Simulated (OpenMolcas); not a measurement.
# Os⁵⁺ among point charges: CASSCF and CASPT2 levels and susceptibility

How does a field of 6 point charges split the states of Os⁵⁺, and what χT follows?

Program: OpenMolcas 26.06. Level of theory: state-averaged CASSCF and CASPT2, spin-orbit coupling by RASSI with atomic mean-field integrals. These are calculated values, not measurements, unless marked.

**1. The system**

```
Species                           : Os⁵⁺ (osmium, Z = 76, 71 electrons)
Basis                             : ANO-RCC-VDZP [7s6p4d2f1g], 68 functions
Scalar Hamiltonian                : DKH2, point nucleus
Inactive shells                   : 1s 2s 2p 3s 3p 3d 4s 4p 4d 4f 5s 5p
Active space                      : 3 electrons in 5 orbitals (5d)
Some configurations of this space : 5d3
Orbitals                          : optimised for each spin and parity, averaged over all roots
```

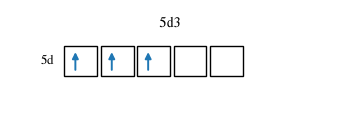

Outer shells as boxes.

The ion sits among 6 point charges of -1 e arranged as an octahedron (Oh), 2.16 Å from the ion.

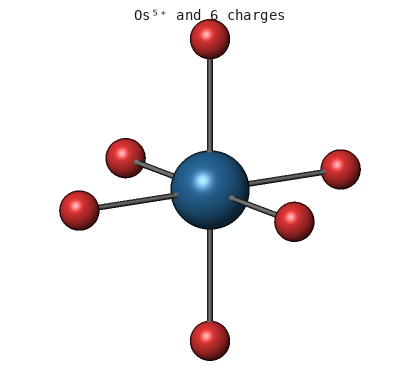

The ion and the point charges (red).

Each step is its own input file, run in one work folder so that later steps find the files of earlier ones. Labels, J, g values, rates, χT and fits are worked out afterwards by a script from the matrices that RASSI stores. The input lists half of the charges; inversion (Group=XYZ) makes the rest.

**2. Basis and integrals**

a.inp

```
&GATEWAY
Coord
1

Os 0.0 0.0 0.0
Basis=ANO-RCC-VDZP
Group=XYZ
NoMove
AngMom=0.0 0.0 0.0
AMFI
XField
3 Angstrom 0
2.160000 0.000000 0.000000 -1.000000
0.000000 2.160000 0.000000 -1.000000
0.000000 0.000000 2.160000 -1.000000
&SEWARD
```

Started as:

```bash
OMP_NUM_THREADS=1 MOLCAS_MEM=1689 MOLCAS_PROJECT=a pymolcas a.inp > a.log
```

Standard output:

```text
Basis set label: OS.ANO-RCC...7S6P4D2F1G.

      Electronic valence basis set:
      ------------------
      Associated Effective Charge  76.000000 au
      Associated Actual Charge     76.000000 au
      Nuclear Model: Point charge

      Shell  nPrim  nBasis  Cartesian Spherical Contaminant
         s      24       7        X
         p      21       6        X
         d      15       4                 X
         f      11       2                 X
         g       4       1                 X
                  Relativistic Douglas-Kroll-Hess integrals:
                    - DKH order of Hamiltonian: 2
                    - DKH order of Properties : 0
                  Atomic mean-field integrals
```

**3. CASSCF: quartets of even parity, 10 roots**

a.inp

```
&RASSCF
FileOrb=start.orb
Symmetry=1
Spin=4
nActEl=3 0 0
Inactive=15 19
Ras2=5 0
CIRoot=10 10 1
SDav=10
CIMx=300
Iter=120 100
PrWF=0.3
OrbListing=Nothing
MaxOrb=0
>>> COPY $Project.JobIph JOB001
```

start.orb holds the contracted functions of the basis, ordered by shell, or the orbitals of the step before.

Standard output (excerpt; [...] marks lines left out):

```text
[...]
      Number of active orbitals                  5
[...]
      Spin quantum number                      1.5
[...]
      Active orbitals                            5   0
[...]
      Number of CSFs                            10
      Number of root(s) required                10
[...]
      Convergence after  8 iterations
[...]
      Natural orbitals and occupation numbers for root  1
      sym 1:   1.000000   1.000000  -0.000000   1.000000  -0.000000
      Natural orbitals and occupation numbers for root  2
      sym 1:   1.000000   0.683973   0.316027   0.316027   0.683973
      Natural orbitals and occupation numbers for root  3
      sym 1:   1.000000   0.232802   0.767198   0.767198   0.232802
::    RASSCF root number  1 Total energy: -17239.62245872
::    RASSCF root number  2 Total energy: -17239.60732754
::    RASSCF root number  3 Total energy: -17239.60732754
[...]
::    RASSCF root number  7 Total energy: -17239.59586238
::    RASSCF root number  8 Total energy: -17239.54188990
::    RASSCF root number  9 Total energy: -17239.54188990
::    RASSCF root number 10 Total energy: -17239.54188990
```

**4. Reference wave functions, doublets of even parity, 40 roots**

a.inp

```
&RASSCF
FileOrb=start.orb
Symmetry=1
Spin=2
nActEl=3 0 0
Inactive=15 19
Ras2=5 0
CIRoot=40 40 1
SDav=40
CIMx=300
Iter=120 100
PrWF=0.3
OrbListing=Nothing
MaxOrb=0
>>> COPY $Project.JobIph JOB002
```

Standard output (excerpt; [...] marks lines left out):

```text
[...]
      Number of active orbitals                  5
[...]
      Spin quantum number                      0.5
[...]
      Active orbitals                            5   0
[...]
      Number of CSFs                            40
      Number of root(s) required                40
[...]
      Convergence after  7 iterations
[...]
      Natural orbitals and occupation numbers for root  1
      sym 1:   0.989392   0.891001   0.093080   0.911014   0.115512
      Natural orbitals and occupation numbers for root  2
      sym 1:   0.871546   0.969937   0.115512   0.949924   0.093080
      Natural orbitals and occupation numbers for root  3
      sym 1:   0.924682   0.841262   0.134765   0.906569   0.192722
::    RASSCF root number  1 Total energy: -17239.54764089
::    RASSCF root number  2 Total energy: -17239.54764089
::    RASSCF root number  3 Total energy: -17239.54533616
[...]
::    RASSCF root number 27 Total energy: -17239.49434394
::    RASSCF root number 28 Total energy: -17239.49434394
::    RASSCF root number 29 Total energy: -17239.45841627
::    RASSCF root number 30 Total energy: -17239.45646815
```

**5. State interaction with spin-orbit coupling**

a.inp

```
&RASSI
NrOfJobIphs=2 10 40
1 2 3 4 5 6 7 8 9 10
1 2 3 4 5 6 7 8 9 10 11 12 13 14 15 16 17 18 19 20 21 22 23 24 25 26 27
28 29 30 31 32 33 34 35 36 37 38 39 40
IphNames
JOB001
JOB002
EJob
SpinOrbit
DIPRint=1.0
SOCoupling=1000.0
Subsets=2
Property=9
'ANGMOM' 1 'ANGMOM' 2 'ANGMOM' 3 'MLTPL  1' 1 'MLTPL  1' 2 'MLTPL  1' 3
'AMFI' 1 'AMFI' 2 'AMFI' 3
SOProperty=3
'ANGMOM' 1 'ANGMOM' 2 'ANGMOM' 3
```

Standard output:

```text
SPIN-FREE ENERGIES:
  (Shifted by EMIN (a.u.) =     -17239.6224587231)

 SF State       Relative EMIN(au)   Rel lowest level(eV)    D:o, cm**(-1)      L_eff

     1             0.0000000000        0.0000000000              0.0000         3.0
     2             0.0151311852        0.4117405252           3320.9113         3.0
     3             0.0151311852        0.4117405252           3320.9113         3.0
     4             0.0151311852        0.4117405252           3320.9113         3.0
     5             0.0265963430        0.7237233624           5837.2226         3.0
     6             0.0265963430        0.7237233624           5837.2226         3.0
     7             0.0265963430        0.7237233624           5837.2226         3.0
    11             0.0748178366        2.0358970498          16420.6171         4.0
    12             0.0748178366        2.0358970498          16420.6171         4.0
    13             0.0771225667        2.0986119507          16926.4469         4.1
    14             0.0771225667        2.0986119507          16926.4469         4.1
    15             0.0771225667        2.0986119507          16926.4469         4.1
    10             0.0805688182        2.1923892302          17682.8117         1.0
     8             0.0805688182        2.1923892302          17682.8117         1.0
     9             0.0805688182        2.1923892302          17682.8117         1.0
    16             0.0821596784        2.2356787420          18031.9651         4.0
    17             0.0863741542        2.3503604716          18956.9357         3.9
    18             0.0863741542        2.3503604716          18956.9357         3.9
    19             0.0863741542        2.3503604716          18956.9357         3.9
    20             0.0988408967        2.6895978165          21693.0694         3.9
    21             0.0988408967        2.6895978165          21693.0694         3.9
    22             0.0988408967        2.6895978165          21693.0694         3.9
    23             0.0992814305        2.7015853521          21789.7554         4.5
    24             0.0992814305        2.7015853521          21789.7554         4.5
    25             0.0992814305        2.7015853521          21789.7554         4.5
    26             0.1064547476        2.8967812549          23364.1165         4.1
    27             0.1064547476        2.8967812549          23364.1165         4.1
    28             0.1105362758        3.0078452957          24259.9084         3.5
    29             0.1105362758        3.0078452957          24259.9084         3.5
    30             0.1105362758        3.0078452957          24259.9084         3.5
    31             0.1138141791        3.0970415871          24979.3250         4.7
    32             0.1138141791        3.0970415871          24979.3250         4.7
    33             0.1138141791        3.0970415871          24979.3250         4.7
    34             0.1195969261        3.2543981486          26248.4913         2.9
    35             0.1195969261        3.2543981486          26248.4913         2.9
    36             0.1195969261        3.2543981486          26248.4913         2.9
    37             0.1281147873        3.4861809601          28117.9457         3.4
    38             0.1281147873        3.4861809601          28117.9457         3.4
    39             0.1640424558        4.4638226261          36003.1575         3.0
    40             0.1659905747        4.5168336408          36430.7202         3.0
Eigenvalues of complex Hamiltonian:
   -----------------------------------
  (Shifted by EMIN (a.u.) =     -17239.6224587231)

 SO State       Relative EMIN(au)   Rel lowest level(eV)    D:o, cm**(-1)     J-value

     1            -0.0508027422        0.0000000000              0.0000         1.2
     2            -0.0508027422        0.0000000000              0.0000         1.2
     3            -0.0508027422        0.0000000002              0.0000         1.3
     4            -0.0508027422        0.0000000002              0.0000         1.3
     5            -0.0193134105        0.8568683695           6911.1095         1.9
     6            -0.0193134105        0.8568683697           6911.1095         2.1
     7            -0.0193134105        0.8568683695           6911.1095         1.8
     8            -0.0193134105        0.8568683697           6911.1095         2.2
     9            -0.0137661943        1.0078158105           8128.5827         2.0
    10            -0.0137661943        1.0078158105           8128.5827         2.0
    11             0.0073552156        1.5825586537          12764.1964         2.8
    12             0.0073552156        1.5825586537          12764.1964         2.8
    13             0.0076134817        1.5895864316          12820.8792         2.7
    14             0.0076134816        1.5895864314          12820.8792         2.9
    15             0.0076134817        1.5895864316          12820.8792         2.7
    16             0.0076134816        1.5895864314          12820.8792         2.9
    17             0.0116311368        1.6989123971          13702.6526         2.8
    18             0.0116311368        1.6989123971          13702.6526         2.8
    19             0.0219131354        1.9786998326          15959.2904         3.5
    20             0.0219131354        1.9786998326          15959.2904         3.4
    21             0.0219131354        1.9786998325          15959.2904         3.1
    22             0.0219131354        1.9786998325          15959.2904         3.1
    23             0.0248852722        2.0595757950          16611.5991         3.1
    24             0.0248852722        2.0595757949          16611.5991         3.1
    25             0.0248852722        2.0595757950          16611.5991         3.1
    26             0.0248852722        2.0595757949          16611.5991         3.1
    27             0.0307494908        2.2191493138          17898.6463         3.5
    28             0.0307494908        2.2191493138          17898.6463         3.5
    29             0.0352284990        2.3410293352          18881.6750         2.4
    30             0.0352284990        2.3410293352          18881.6750         2.4
    31             0.0352284990        2.3410293351          18881.6750         2.4
    32             0.0352284990        2.3410293351          18881.6750         2.4
    33             0.0419823773        2.5248117262          20363.9799         1.0
    34             0.0419823773        2.5248117262          20363.9799         1.0
    35             0.0655617293        3.1664385818          25539.0495         3.1
    36             0.0655617293        3.1664385818          25539.0495         3.0
    37             0.0655617293        3.1664385818          25539.0495         3.1
    38             0.0655617293        3.1664385818          25539.0495         3.0
    39             0.0674772383        3.2185622355          25959.4551         2.8
    40             0.0674772383        3.2185622355          25959.4551         2.8
    41             0.0737212429        3.3884702580          27329.8557         3.7
Weights of the five most important spin-orbit-free states for each spin-orbit state.

 SO State  Total energy (au)           Spin-free states, spin, and weights
 -------------------------------------------------------------------------------------------------------
    1        -0.050803       1 1.5  0.2539    4 1.5  0.1596    2 1.5  0.1342    7 1.5  0.1022    3 1.5  0.0827
    2        -0.050803       1 1.5  0.2539    4 1.5  0.1669    2 1.5  0.1213    7 1.5  0.1011    3 1.5  0.0882
    3        -0.050803       1 1.5  0.2539    3 1.5  0.1699    2 1.5  0.1228    5 1.5  0.0881    6 1.5  0.0838
    4        -0.050803       1 1.5  0.2539    3 1.5  0.1611    2 1.5  0.1237    4 1.5  0.0917    5 1.5  0.0891
    5        -0.019313       1 1.5  0.2358    7 1.5  0.1737    4 1.5  0.1375    3 1.5  0.1347    2 1.5  0.1246
    6        -0.019313       1 1.5  0.2358    5 1.5  0.1558    2 1.5  0.1397    3 1.5  0.1298    4 1.5  0.1273
    7        -0.019313       1 1.5  0.2358    7 1.5  0.1773    4 1.5  0.1387    3 1.5  0.1336    2 1.5  0.1245
    8        -0.019313       1 1.5  0.2358    5 1.5  0.1521    2 1.5  0.1402    3 1.5  0.1310    6 1.5  0.1262
    9        -0.013766       3 1.5  0.1698    4 1.5  0.1698    2 1.5  0.1698    7 1.5  0.1462    5 1.5  0.1462
   10        -0.013766       3 1.5  0.1698    4 1.5  0.1698    2 1.5  0.1698    7 1.5  0.1462    5 1.5  0.1462
   11         0.007355       3 1.5  0.2586    4 1.5  0.2586    2 1.5  0.2586   16 0.5  0.0415    7 1.5  0.0259
   12         0.007355       3 1.5  0.2586    4 1.5  0.2586    2 1.5  0.2586   16 0.5  0.0415    7 1.5  0.0259
```

Time for these steps: 10 s (1 thread of Intel Xeon Platinum 8559C (Emerald Rapids), shared host).

States without spin-orbit coupling:

```
state  degeneracy  E (cm-1)  free-ion L (%)
  4A2           1         0         F (100)
  4T2           3      3321         F (100)
  4T1           3      5837          F (99)
   2E           2     16421          G (80)
  2T1           3     16926          G (77)
  4T1           3     17683          P (99)
  2A1           1     18032         G (100)
  2T2           3     18957          G (93)
  2T1           3     21693          H (53)
  2T2           3     21790          H (79)
   2E           2     23364          H (60)
  2T1           3     24260          P (50)
  2T1           3     24979          H (83)
  2T2           3     26248          D (74)
   2E           2     28118          D (54)
  2A2           1     36003         F (100)
  2T2           3     36431          F (98)
  2T1           3     37421          F (98)
   2E           2     55724         D (100)
  2T2           3     56576          D (98)
```

With spin-orbit coupling:

```json
{"E (cm-1)": "0.0", "Degeneracy": "4", "Label": "Γ8", "2S+1": "4", "g": ""}
{"E (cm-1)": "6911", "Degeneracy": "4", "Label": "Γ8", "2S+1": "4", "g": ""}
{"E (cm-1)": "8129", "Degeneracy": "2", "Label": "Γ7", "2S+1": "4", "g": "1.11 1.11 1.11"}
{"E (cm-1)": "12764", "Degeneracy": "2", "Label": "Γ6", "2S+1": "4", "g": "2.89 2.89 2.89"}
{"E (cm-1)": "12821", "Degeneracy": "4", "Label": "Γ8", "2S+1": "4", "g": ""}
{"E (cm-1)": "13703", "Degeneracy": "2", "Label": "Γ7", "2S+1": "4", "g": "3.01 3.01 3.01"}
{"E (cm-1)": "15959", "Degeneracy": "4", "Label": "Γ8", "2S+1": "4", "g": ""}
{"E (cm-1)": "16612", "Degeneracy": "4", "Label": "Γ8", "2S+1": "4", "g": ""}
{"E (cm-1)": "17899", "Degeneracy": "2", "Label": "Γ6", "2S+1": "4", "g": "4.42 4.42 4.42"}
{"E (cm-1)": "18882", "Degeneracy": "4", "Label": "Γ8", "2S+1": "4", "g": ""}
{"E (cm-1)": "20364", "Degeneracy": "2", "Label": "Γ6", "2S+1": "4", "g": "2.08 2.08 2.08"}
{"E (cm-1)": "25539", "Degeneracy": "4", "Label": "Γ8", "2S+1": "2", "g": ""}
{"E (cm-1)": "25959", "Degeneracy": "2", "Label": "Γ6", "2S+1": "2", "g": "1.60 1.60 1.60"}
{"E (cm-1)": "27330", "Degeneracy": "4", "Label": "Γ8", "2S+1": "2", "g": ""}
{"E (cm-1)": "27433", "Degeneracy": "2", "Label": "Γ7", "2S+1": "2", "g": "2.70 2.70 2.70"}
{"E (cm-1)": "28023", "Degeneracy": "4", "Label": "Γ8", "2S+1": "2", "g": ""}
{"E (cm-1)": "28465", "Degeneracy": "2", "Label": "Γ6", "2S+1": "2", "g": "3.33 3.33 3.33"}
{"E (cm-1)": "29125", "Degeneracy": "2", "Label": "Γ7", "2S+1": "4", "g": "2.58 2.58 2.58"}
{"E (cm-1)": "29211", "Degeneracy": "4", "Label": "Γ8", "2S+1": "4", "g": ""}
{"E (cm-1)": "33651", "Degeneracy": "4", "Label": "Γ8", "2S+1": "2", "g": ""}
{"E (cm-1)": "34566", "Degeneracy": "2", "Label": "Γ6", "2S+1": "2", "g": "1.30 1.30 1.30"}
{"E (cm-1)": "35799", "Degeneracy": "4", "Label": "Γ8", "2S+1": "2", "g": ""}
{"E (cm-1)": "36016", "Degeneracy": "2", "Label": "Γ7", "2S+1": "2", "g": "3.82 3.82 3.82"}
{"E (cm-1)": "37093", "Degeneracy": "4", "Label": "Γ8", "2S+1": "2", "g": ""}
```

Principal g values are given for doublets only; a zero marks a field direction without first-order Zeeman splitting.

Powder χT (cm³ K/mol): 0.10 at 2 K, 0.10 at 5 K, 0.10 at 10 K, 0.10 at 20 K, 0.10 at 50 K, 0.10 at 100 K, 0.11 at 150 K, 0.11 at 200 K, 0.11 at 250 K, 0.12 at 300 K.

A ligand-field fit to the states below 45000 cm-1 gives 10Dq = 3414 cm-1, B = 898 cm-1 and C = 3722 cm-1 (C/B = 4.14), with a deviation of 39 cm-1.

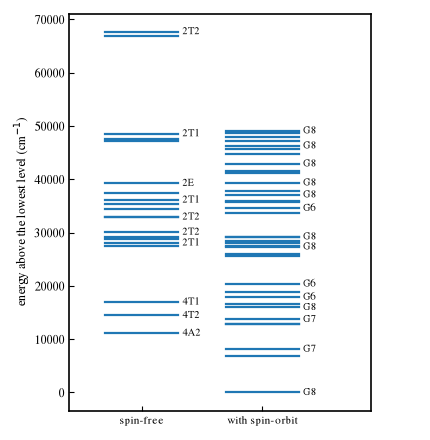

The states in the field without (left) and with (right) spin-orbit coupling.

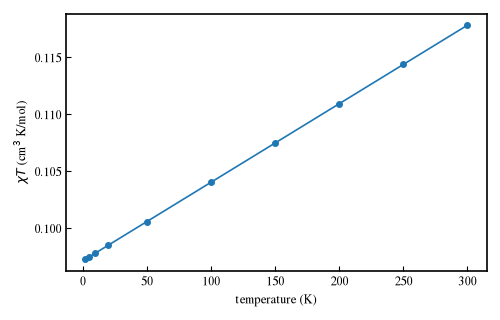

χT against temperature.

Orbitals of the lowest block (energies include the constant potential of the surroundings):

```
shell     space  energy (hartree)  mean occupation  ⟨r²⟩ (bohr²)
   1s  inactive        -2724.5859            2.000      0.000402
   2s  inactive         -480.8709            2.000       0.00656
   2p  inactive         -420.6972            6.000       0.00546
   3s  inactive         -114.9160            2.000        0.0428
   3p  inactive          -96.8179            6.000        0.0435
   3d  inactive          -75.6646           10.000        0.0364
   4s  inactive          -26.1557            2.000         0.211
   4p  inactive          -20.0806            6.000         0.239
   4d  inactive          -12.2041           10.000         0.277
   4f  inactive           -3.4392           14.000         0.368
   5s  inactive           -4.7423            2.000          1.15
   5p  inactive           -3.0215            6.000          1.47
   5d      RAS2                              3.000          2.50
```

(Part 1 of 2 ends here.)
